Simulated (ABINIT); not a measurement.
# Infrared lines of CsCaH₃

CsCaH₃ (space group Pm3̄m, No. 221), with a = 4.467 Å. The modes were computed with LDA in ABINIT (a plane-wave cutoff of 844 eV and 6 × 6 × 6 k-points), at the computed lattice constants. Each line is drawn with a width of 12 cm⁻¹, chosen for the plot; the lines are those of transverse modes, and the longitudinal ones of polar modes lie higher.

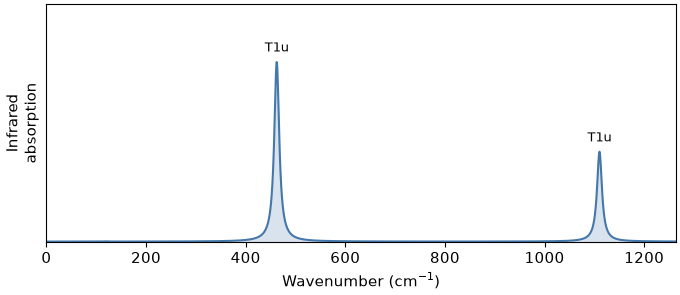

Of the 15 modes at the zone centre three are acoustic. The other 12 lie at four frequencies. The strongest infrared line is the T1u one at 462.4 cm⁻¹. No mode appears in both spectra, as must be in a crystal with inversion symmetry. The mode at 434 cm⁻¹ has next to no strength in either spectrum. The vibrations raise the dielectric constant from 3.84 (electrons alone) to 9.79.

| frequency (cm⁻¹) | modes | symmetry | infrared (strongest = 100) |
| --- | --- | --- | --- |
| 117.4 | 3 | T1u | 0.1 |
| 434.1 | 3 | T2u | 0 |
| 462.4 | 3 | T1u | 100 |
| 1110.3 | 3 | T1u | 50 |

Whether CsCaH₃ takes this structure at room conditions isn't tested here.

Wall times in the study that this comes from, which may hold more runs than are used here (ABINIT, LDA, CsCaH3, 5 atoms, k-mesh 6×6×6, cutoff 31 Ha), on shared hosts:

| run | hardware | wall time |
| --- | --- | --- |
| single point | 4 MPI ranks of Arm Neoverse V2 | 10 s |
| zone-centre linear response | 4 MPI ranks of Arm Neoverse V2 | 9.9 min |
| zone-centre analysis | 1 thread of Arm Neoverse V2 | 1.2 s |

Each time is that of one step. Some steps read the files of earlier runs, which need not all be listed here.
